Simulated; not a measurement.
# EuBi2IO4: parallel and opposed starts

Does EuBi2IO4 prefer parallel or opposed moments?

Calculated with an electronic-structure code; PBEsol with U = 3.6 eV on Eu f; plane-wave spin-polarised DFT, collinear, default PAW files, self-consistent single point.

**1. The starting structure**

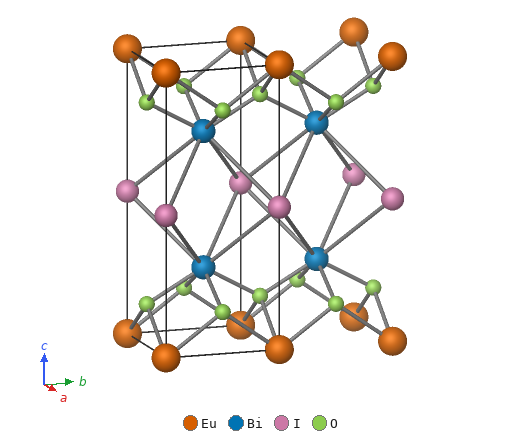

The cell as given, slightly off an axis (europium orange, bismuth blue, iodine pink, oxygen green). 1×2×1 cells are drawn. Some periodic images of atoms are drawn too.

**2. Start 1: ferro +**

The first start has every moment pointing the same way.

File input.yaml:

```yaml
crystal:
  lattice:
    - [3.9321, 0.0, 0.0]
    - [0.0, 3.9321, 0.0]
    - [0.0, 0.0, 9.582]
  atoms:
    - { symbol: Eu, position: [0.0, 0.0, 0.0], spin: 7.0 }
    - { symbol: Bi, position: [0.5, 0.5, 0.7392] }
    - { symbol: Bi, position: [0.5, 0.5, 0.2608] }
    - { symbol: I, position: [0.0, 0.0, 0.5] }
    - { symbol: O, position: [0.5, 0.0, 0.854] }
    - { symbol: O, position: [0.0, 0.5, 0.854] }
    - { symbol: O, position: [0.5, 0.0, 0.146] }
    - { symbol: O, position: [0.0, 0.5, 0.146] }
magnetization:
  spin_polarized: true
kpoints:
  mp_grid: { grid: [8, 8, 4] }
hamiltonian:
  xc: pbesol
  hubbard:
    sites: [{ species: Eu, l: f, u_eff: 3.6 }]
    projectors: ortho-atomic
scf:
  occupations: { method: fermi_dirac, width: 0.05 }
  lower_state_search: "off"
checkpoint:
  write: ground.run
  compress: false
  write_wavefunctions: false
  write_every: 100000
```

Launch:

```console
dft run input.yaml --threads 4 --pin off --max-ram 8192MiB --backend cpu --events-out ev --progress --plain --runs-dir out
```

Numbers of over 12 decimals in the logs are rounded to 6 here.

The log of the run:

```text
Engine: dft, aarch64-unknown-linux-gnu
Pseudopotentials: kind: paw
Pseudopotential: Eu, paw, valence charge 17, recommended cutoff 420 eV (normal), Eu.paw
Pseudopotential: Bi, paw, valence charge 15, recommended cutoff 420 eV (normal), Bi.paw
Pseudopotential: I, paw, valence charge 17, recommended cutoff 420 eV (normal), I.paw
Pseudopotential: O, paw, valence charge 6, recommended cutoff 420 eV (normal), O.paw
Functional definition: PBEsol
  exchange = pbesol_x
  correlation = pbesol_c
Crystal: 8 atoms, lattice volume = 148.151 Å³
Basis set: ecut = 420 eV, 2961 PW (Γ)
Bands: 57, of which v1, the nominal top of the filled ones, is band 44 counted from 1 (43 counted from 0)
Symmetry: 16 space group operations
Space group: P4/mmm (ITA 123), of the structure as read, at distance tolerance 5.3e-5 Å
Magnetic group: BNS 123.339 (UNI 999), of the structure as read, at distance tolerance 5.3e-5 Å
k-points: 45 of 256
Non-local potential: Eu, projectors of the file, l = 0: 3, l = 1: 2, l = 2: 2, l = 3: 3
Non-local potential: Bi, projectors of the file, l = 0: 2, l = 1: 2, l = 2: 2, l = 3: 2
Non-local potential: I, projectors of the file, l = 0: 2, l = 1: 2, l = 2: 2, l = 3: 2
Non-local potential: O, projectors of the file, l = 0: 2, l = 1: 2, l = 2: 1
PAW form: soft (Blöchl's): semilocal exchange-correlation on the pseudo side does not see the compensation charge
PAW frozen core: Eu, regenerated for the run's functional, and the local potential with it (the file was generated under x = pbe(κ = 0.804, μ = 0.219515), c = pbe(β = 0.066725))
PAW frozen core: Bi, regenerated for the run's functional, and the local potential with it (the file was generated under x = pbe(κ = 0.804, μ = 0.219515), c = pbe(β = 0.066725))
PAW frozen core: I, regenerated for the run's functional, and the local potential with it (the file was generated under x = pbe(κ = 0.804, μ = 0.219515), c = pbe(β = 0.066725))
PAW frozen core: O, regenerated for the run's functional, and the local potential with it (the file was generated under x = pbe(κ = 0.804, μ = 0.219515), c = pbe(β = 0.066725))
PAW one-centre angular grid: Eu, 590 points (default); XC on 64 Gauss nodes
PAW one-centre angular grid: Bi, 590 points (default); XC on 64 Gauss nodes
PAW one-centre angular grid: I, 590 points (default); XC on 64 Gauss nodes
PAW one-centre angular grid: O, 110 points (default); XC on 64 Gauss nodes
Initial density: superposition of atomic densities (chi_scale 0.1, normalization cell, long waves kept whole (reshape's long-wave potential 1.91 eV rms))
Starting moments: Σ|m| = 7 μB on 1 of 8 sites
Initial wavefunctions: pseudopotential atomic-orbital guess
Functional: x = pbesol(κ = 0.804, μ = 0.123457), c = pbesol(β = 0.046)
SCF iter   1: F=—  HF=-42827.556362 eV  |F-HF|=—  |Δ(HF+E_count)|=         —  Δρ=1.32e-1 (↑7.62e-2 ↓1.32e-1)  dr2=2.36e1  dr2_m=1.30e1  M=5.712 μB ∫|m|=6.003 μB  β_m=0.30  ethr=3.10e-3  ⟨swp⟩=10.2  Hψ=23593  notcnv=0  defer=9
preconditioner: auto → Kerker (q_TF=auto, 2.501 Å⁻¹)  [metal: Δε(μ)=0.013 eV  Ē_g=12.120 eV  σ=0.050 eV  W_gap=0.07  n_scr=38 (ndim 8)  ℏωp=22.8 eV  f_vac=0.000  D(μ)=13.63/eV (n_scr^D=184)]
spin=Collinear: Kerker preconditioning applied to the charge; magnetization (m = ρ↑ − ρ↓) channel mixes plain (no charge-response kernel on spin).
SCF iter   2: F=—  HF=-42827.499127 eV  |F-HF|=—  |Δ(HF+E_count)|=   5.72e-2  Δρ=1.08e-1 (↑1.08e-1 ↓9.28e-2)  dr2=6.37e0  dr2_m=1.31e1  M=6.000 μB ∫|m|=6.743 μB  β_m=1.00  ethr=3.10e-3  ⟨swp⟩=3.6  Hψ=10807  notcnv=0  defer=392
SCF iter   3: F=—  HF=-42823.981448 eV  |F-HF|=—  |Δ(HF+E_count)|=    3.52e0  Δρ=1.70e-2 (↑1.70e-2 ↓1.53e-2)  dr2=5.26e0  dr2_m=2.91e-2  M=6.000 μB ∫|m|=6.362 μB  β_m=0.30  ethr=3.10e-3  ⟨swp⟩=3.1  Hψ=12266  notcnv=0  defer=494
SCF iter   4: F=—  HF=-42825.693971 eV  |F-HF|=—  |Δ(HF+E_count)|=    1.71e0  Δρ=8.80e-3 (↑7.92e-3 ↓8.80e-3)  dr2=1.52e0  dr2_m=5.70e-3  M=6.000 μB ∫|m|=6.396 μB  β_m=0.30  ethr=3.10e-3  ⟨swp⟩=3.7  Hψ=11357  notcnv=0  defer=481
SCF iter   5: F=—  HF=-42826.811661 eV  |F-HF|=—  |Δ(HF+E_count)|=    1.12e0  Δρ=8.26e-3 (↑8.16e-3 ↓8.26e-3)  dr2=1.32e0  dr2_m=6.19e-3  M=6.000 μB ∫|m|=6.344 μB  β_m=0.30  ethr=1.73e-3  ⟨swp⟩=2.2  Hψ=6942  notcnv=0  defer=472
SCF iter   6: F=—  HF=-42827.318453 eV  |F-HF|=—  |Δ(HF+E_count)|=   5.07e-1  Δρ=2.79e-2 (↑2.79e-2 ↓4.40e-3)  dr2=1.44e0  dr2_m=2.24e-1  M=6.046 μB ∫|m|=6.843 μB  β_m=1.00  ethr=1.50e-3  ⟨swp⟩=4.4  Hψ=12395  notcnv=0  defer=310
SCF iter   7: F=—  HF=-42827.410199 eV  |F-HF|=—  |Δ(HF+E_count)|=   9.17e-2  Δρ=6.98e-3 (↑6.98e-3 ↓3.40e-3)  dr2=1.62e-1  dr2_m=2.12e-2  M=6.000 μB ∫|m|=6.412 μB  β_m=0.30  ethr=1.50e-3  ⟨swp⟩=3.8  Hψ=11241  notcnv=0  defer=453
SCF iter   8: F=—  HF=-42827.516700 eV  |F-HF|=—  |Δ(HF+E_count)|=   1.07e-1  Δρ=4.15e-3 (↑4.15e-3 ↓3.06e-3)  dr2=7.46e-2  dr2_m=1.17e-2  M=6.000 μB ∫|m|=6.406 μB  β_m=0.30  ethr=1.84e-4  ⟨swp⟩=3.5  Hψ=7668  notcnv=0  defer=472
Mixer restart at iter 8: flushing history
spin-set hold released at iteration 8 (site moments contracting): the magnetisation degrees of freedom join the quasi-Newton model from the next iteration; the mixer history was flushed
SCF iter   9: F=—  HF=-42827.580110 eV  |F-HF|=—  |Δ(HF+E_count)|=   6.34e-2  Δρ=3.67e-3 (↑3.67e-3 ↓2.32e-3)  dr2=5.99e-2  dr2_m=8.54e-3  M=6.000 μB ∫|m|=6.378 μB  β_m=0.65  ethr=8.48e-5  ⟨swp⟩=2.5  Hψ=6134  notcnv=0  defer=476
[...]
SCF iter  12: F=—  HF=-42827.647252 eV  |F-HF|=—  |Δ(HF+E_count)|=   2.03e-3  Δρ=3.87e-4 (↑3.87e-4 ↓3.23e-4)  dr2=9.11e-3  dr2_m=1.45e-5  M=6.000 μB ∫|m|=6.283 μB  β_m=0.84  ethr=1.86e-5  ⟨swp⟩=2.5  Hψ=6137  notcnv=0  defer=382
SCF iter  13: F=—  HF=-42827.646262 eV  |F-HF|=—  |Δ(HF+E_count)|=   9.90e-4  Δρ=1.02e-3 (↑1.02e-3 ↓3.69e-4)  dr2=3.78e-3  dr2_m=2.00e-4  M=6.000 μB ∫|m|=6.301 μB  β_m=0.67  ethr=1.04e-5  ⟨swp⟩=3.0  Hψ=7936  notcnv=0  defer=384
SCF iter  14: F=—  HF=-42827.645473 eV  |F-HF|=—  |Δ(HF+E_count)|=   7.90e-4  Δρ=1.96e-4 (↑1.96e-4 ↓1.82e-4)  dr2=2.69e-4  dr2_m=1.56e-5  M=6.000 μB ∫|m|=6.295 μB  β_m=0.84  ethr=4.29e-6  ⟨swp⟩=2.5  Hψ=7627  notcnv=0  defer=377
SCF iter  15: F=—  HF=-42827.645461 eV  |F-HF|=—  |Δ(HF+E_count)|=   1.11e-5  Δρ=1.20e-4 (↑1.20e-4 ↓6.90e-5)  dr2=7.87e-5  dr2_m=3.30e-6  M=6.000 μB ∫|m|=6.295 μB  β_m=0.92  ethr=3.05e-7  ⟨swp⟩=2.4  Hψ=8127  notcnv=0  defer=367
SCF iter  16: F=—  HF=-42827.645456 eV  |F-HF|=—  |Δ(HF+E_count)|=   5.66e-6  Δρ=4.27e-5 (↑4.27e-5 ↓2.24e-5)  dr2=6.07e-6  dr2_m=7.55e-7  M=6.000 μB ∫|m|=6.294 μB  β_m=0.96  ethr=8.94e-8  ⟨swp⟩=2.2  Hψ=8086  notcnv=0  defer=373
SCF iter  17: F=—  HF=-42827.645457 eV  |F-HF|=—  |Δ(HF+E_count)|=   7.37e-7  Δρ=8.76e-6 (↑8.18e-6 ↓8.76e-6)  dr2=7.60e-7  dr2_m=1.52e-9  M=6.000 μB ∫|m|=6.294 μB  β_m=0.98  ethr=6.89e-9  ⟨swp⟩=2.0  Hψ=8672  notcnv=0  defer=373
SCF iter  18: F=—  HF=-42827.645457 eV  |F-HF|=—  |Δ(HF+E_count)|=   2.96e-7  Δρ=7.63e-6 (↑7.63e-6 ↓3.34e-6)  dr2=1.64e-7  dr2_m=2.11e-8  M=6.000 μB ∫|m|=6.294 μB  β_m=0.99  ethr=8.64e-10  ⟨swp⟩=2.0  Hψ=8666  notcnv=0  defer=373
iter 19 met the thresholds in force, and the SCF goes on: an eigenvalue changes by 0.79 meV, over its tolerance of 0.50 meV (output.eigenvalues, Limitations)
SCF iter  19: F=-42827.645457 eV  HF=-42827.645457 eV  |F-HF|=3.56e-9  |Δ(HF+E_count)|=   6.95e-8  Δρ=3.82e-6 (↑3.82e-6 ↓1.22e-6)  dr2=3.53e-8  dr2_m=4.47e-9  M=6.000 μB ∫|m|=6.294 μB  β_m=0.99  ethr=1.14e-10  ⟨swp⟩=13.3  Hψ=20627  notcnv=0
SCF iter  20: F=-42827.645457 eV  HF=-42827.645457 eV  |F-HF|=5.03e-9  |Δ(HF+E_count)|=   1.69e-8  Δρ=1.15e-6 (↑1.04e-6 ↓1.15e-6)  dr2=8.15e-9  dr2_m=2.42e-10  M=6.000 μB ∫|m|=6.294 μB  ethr=4.01e-11  ⟨swp⟩=1.4  Hψ=12460  notcnv=0
SCF 1 converged in 20 iterations: F = -42827.645457 eV  dr2 = 8.15e-9
  greatest PAW one-centre occupation: 1.000 electrons in one spin orbital (limit 2), on the Eu atom at site 0 (counted from 0), in its partial waves of l = 0
SCF converged after 20 iterations
an eigenvalue changed by more than its tolerance at an iteration that met the thresholds in force, so the SCF went on 1 time: the last check found none over its tolerance
Magnetization: 6.0000 μB (47.0000 up, 41.0000 down)
Absolute magnetization: 6.2947 μB (∫|ρ↑−ρ↓|, with the PAW one-centre terms)
Spin contamination: 0.0521 ħ² per cell (⟨S²⟩ above its minimum at these occupations)
Per-site moments (μB) at R_I (Å): [(5.961402, 0.995354), (0.000416818, 0.929305), (0.000416818, 0.929305), (-0.00459305, 1.486376), (-0.033039, 0.929305), (-0.033039, 0.929305), (-0.033039, 0.929305), (-0.033039, 0.929305)]
Free energy (F): -42827.645457 eV
Harris-Foulkes:  -42827.645457 eV  (|F-HF|=5.03e-9)
Internal energy: -42827.645421 eV  (E = F + TS)
E sigma→0 (E₀):  -42827.645439 eV
Entropy (-TS):   -0.000036 eV (-0.005 meV/atom)
Fermi energy:    10.051096 eV
--- Per-component energies (eV) ---
  E_band       = -492.510677
  E_kinetic    = 1860.455734
  E_local      = -8270.345821  (includes V_loc(G=0)·N_el)
  E_nonlocal   = 1671.551954
  E_hartree    = 3297.228829
  E_xc         = -906.273929
  E_vxc        = -1007.223362  (∫ρ·V_xc dr)
  E_hubbard    = 0.388918  (on-site DFT+U / exact-exchange correction)
  E_vhub       = -10.440844  (the Hubbard potential's part of the band-sum identity)
  E_paw        = -32631.605713  (= ΣΔE_a)
  E_vpaw       = -1330.980588  (= ΣTr[D̂ρ^β])
  E_aug_tail   = 0.008841  (compensation charges beyond the density's cutoff)
  E_ewald      = -7850.373863
  E_core_change = 1.319629  (= ΣΔE_core)
  E_smearing   = -0.000036  (= −TS)
  E_closure    = -0.000000  (closes the sum)
  Σ components = -42827.645457   (vs F -42827.645457, Δ=0.00e0)
Occupation matrices written to <dir>
```

The job ended after 29 s (4 threads of Arm Neoverse V2, shared host; peak memory 1 GiB).

Site moment by atom:

```csv
atom,site moment (μB)
Eu1,5.96
Bi2,0.00
Bi3,0.00
I4,0.00
O5,-0.03
O6,-0.03
O7,-0.03
O8,-0.03
```

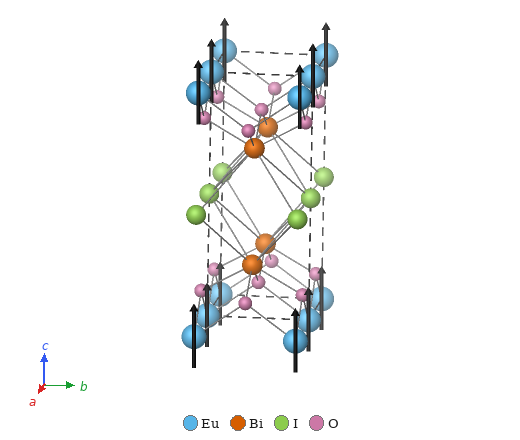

Site moment as arrows, the longest 5.96 μB. Up and down stand for the sign. Arrows give size and sign along the axis of quantisation, drawn up and down the page. 2×1×1 cells are drawn. Some periodic images of atoms are drawn too.

The run ends ferromagnetic, with moments up to 5.96 μB.

**3. Start 2: antiferro q=(1/2,1/2,0) +−**

Wavevectors q are in fractions of the reciprocal vectors of the first cell as typed.

Opposed moments come next; the k mesh has the same density, so that energies compare.

The cell is doubled to 16 atoms to hold this order.

input.yaml, the sections that differ from step 2:

```yaml
crystal:
  lattice:
    - [7.8642, 0.0, 0.0]
    - [3.9321, 3.9321, 0.0]
    - [0.0, 0.0, 9.582]
  atoms:
    - { symbol: Eu, position: [0.0, 0.0, 0.0], spin: 7.0 }
    - { symbol: Eu, position: [0.5, 0.0, 0.0], spin: -7.0 }
    - { symbol: Bi, position: [0.0, 0.5, 0.7392] }
    - { symbol: Bi, position: [0.5, 0.5, 0.7392] }
    - { symbol: Bi, position: [0.0, 0.5, 0.2608] }
    - { symbol: Bi, position: [0.5, 0.5, 0.2608] }
    - { symbol: I, position: [0.0, 0.0, 0.5] }
    - { symbol: I, position: [0.5, 0.0, 0.5] }
    - { symbol: O, position: [0.25, 0.0, 0.854] }
    - { symbol: O, position: [0.75, 0.0, 0.854] }
    - { symbol: O, position: [0.75, 0.5, 0.854] }
    - { symbol: O, position: [0.25, 0.5, 0.854] }
    - { symbol: O, position: [0.25, 0.0, 0.146] }
    - { symbol: O, position: [0.75, 0.0, 0.146] }
    - { symbol: O, position: [0.75, 0.5, 0.146] }
    - { symbol: O, position: [0.25, 0.5, 0.146] }
kpoints:
  mp_grid: { grid: [4, 8, 4] }
# magnetization, hamiltonian, scf, checkpoint: as in step 2
```

The log of the run:

```text
[...]
Crystal: 16 atoms, lattice volume = 296.302 Å³
Basis set: ecut = 420 eV, 5821 PW (Γ)
Bands: 114, of which v1, the nominal top of the filled ones, is band 88 counted from 1 (87 counted from 0)
Symmetry: 16 space group operations
[...]
k-points: 27 of 128
[...]
Starting moments: Σ|m| = 14 μB on 2 of 16 sites
Starting magnetic order: antiferromagnet; a translation exchanges its spin sublattices: spin-degenerate at every k-point
[...]
SCF iter   1: F=—  HF=-85655.213867 eV  |F-HF|=—  |Δ(HF+E_count)|=         —  Δρ=1.08e-1 (↑1.08e-1 ↓1.08e-1)  dr2=4.60e1  dr2_m=2.64e1  M=0.000 μB ∫|m|=11.639 μB  β_m=1.00  ethr=3.10e-3  ⟨swp⟩=6.6  Hψ=13246  notcnv=0  defer=110
[...]
SCF iter   2: F=—  HF=-85646.867345 eV  |F-HF|=—  |Δ(HF+E_count)|=    8.35e0  Δρ=4.14e-2 (↑4.14e-2 ↓4.14e-2)  dr2=1.28e1  dr2_m=3.58e0  M=0.000 μB ∫|m|=12.899 μB  β_m=1.00  ethr=3.10e-3  ⟨swp⟩=3.1  Hψ=6274  notcnv=0  defer=382
[...]
spin=Collinear: Resta preconditioning applied to the charge; magnetization (m = ρ↑ − ρ↓) channel mixes plain (no charge-response kernel on spin).
SCF iter   3: F=—  HF=-85645.494274 eV  |F-HF|=—  |Δ(HF+E_count)|=    1.37e0  Δρ=1.51e-2 (↑1.51e-2 ↓1.51e-2)  dr2=6.17e0  dr2_m=5.76e-2  M=0.000 μB ∫|m|=12.520 μB  β_m=0.30  ethr=3.10e-3  ⟨swp⟩=2.7  Hψ=5884  notcnv=0  defer=510
[...]
SCF iter  16: F=-85655.296238 eV  HF=-85655.296238 eV  |F-HF|=2.10e-8  |Δ(HF+E_count)|=   1.80e-8  Δρ=1.28e-6 (↑1.28e-6 ↓1.28e-6)  dr2=1.73e-8  dr2_m=1.03e-9  M=0.000 μB ∫|m|=12.474 μB  ethr=5.68e-11  ⟨swp⟩=3.0  Hψ=6138  notcnv=0
SCF 1 converged in 16 iterations: F = -85655.296238 eV  dr2 = 1.73e-8
[...]
SCF converged after 16 iterations
Magnetization: 0.0000 μB (88.0000 up, 88.0000 down)
Absolute magnetization: 12.4816 μB (∫|ρ↑−ρ↓|, with the PAW one-centre terms)
[...]
Per-site moments (μB) at R_I (Å): [(5.963718, 0.995354), (-5.963718, 0.995354), (-7.014841787361164e-17, 0.929305), (4.589141644678078e-17, 0.929305), (1.944326607836297e-16, 0.929305), (-2.267606655514787e-16, 0.929305), (0.00552839, 1.486376), (-0.00552839, 1.486376), (-2.6970839539467095e-16, 0.929305), (7.647417854994055e-17, 0.929305), (9.272970689972319e-17, 0.929305), (-1.9761610814177742e-16, 0.929305), (-2.1112130654211746e-16, 0.929305), (-5.542685715013349e-17, 0.929305), (-5.355503851783461e-17, 0.929305), (-1.6833364526877872e-16, 0.929305)]
Free energy (F): -85655.296238 eV
[...]
Internal energy: -85655.296177 eV  (E = F + TS)
E sigma→0 (E₀):  -85655.296207 eV
Entropy (-TS):   -0.000060 eV (-0.004 meV/atom)
Fermi energy:    10.051353 eV
[...]
Occupation matrices written to <dir>
```

The job ended after 23 s (4 threads; peak memory 2.1 GiB; 90 s of CPU time).

(Part 1 of 2 ends here.)

[Logs and program files are shortened in this print: banners, set-up blocks, solver, clock and traceback lines can be left out without a mark of their own.]

[Logs are printed without paths, hosts, clocks, repeated set-up lines and the standing remarks that a program may print on its own settings, such as how far it seeks lower states.]

[Hosts, paths, dates, database ids (printed as entryN), source tags and the programs' standing remarks are cut or masked in the printed files.]

[Where a cell is said to come from a database of computed structures, the database is the Materials Project.]
